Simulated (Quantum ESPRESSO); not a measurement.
# Atoms in LiFeAs

LiFeAs (space group P4/nmm, No. 129); a = 3.696 Å and c = 5.970 Å. This is the relaxed structure, by LDA in Quantum ESPRESSO.

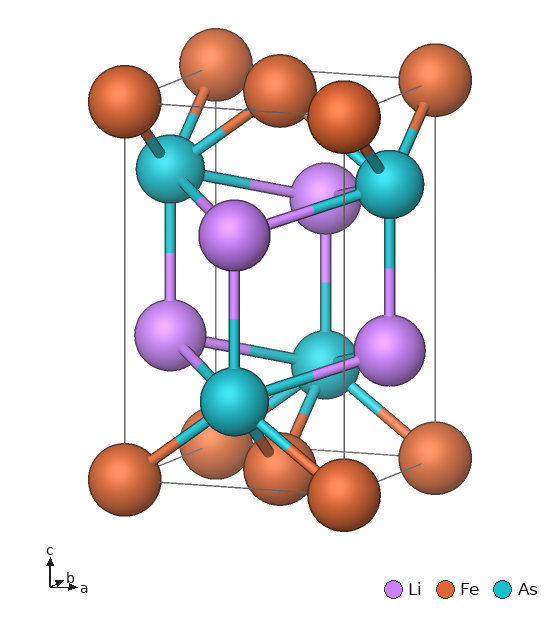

The picture shows more atoms than one cell owns: a corner is shared by eight cells, an edge by four and a face by two. That gives:

| element | place | drawn | share of each | atoms |
| --- | --- | --- | --- | --- |
| Li | on a face | 4 | 1/2 | 2 |
| Fe | at a corner | 8 | 1/8 | 1 |
| Fe | on a face | 2 | 1/2 | 1 |
| As | on a face | 4 | 1/2 | 2 |

So the cell holds 2 Li, 2 Fe and 2 As, which is two formula units of LiFeAs.

Its volume is 81.57 Å³ and the atoms in it weigh 275.41 u, so the density is 275.41 × 1.6605 / 81.57 = 5.61 g/cm³.

Run time: 13 min on 4 MPI ranks of Arm Neoverse V1, shared host (Quantum ESPRESSO's pw.x, cell relaxation, LDA, spin-polarised, LiFeAs, 6 atoms, k-mesh 8×8×4, cutoff 612.3 eV).

[This study's Quantum ESPRESSO runs used version 7.5.]
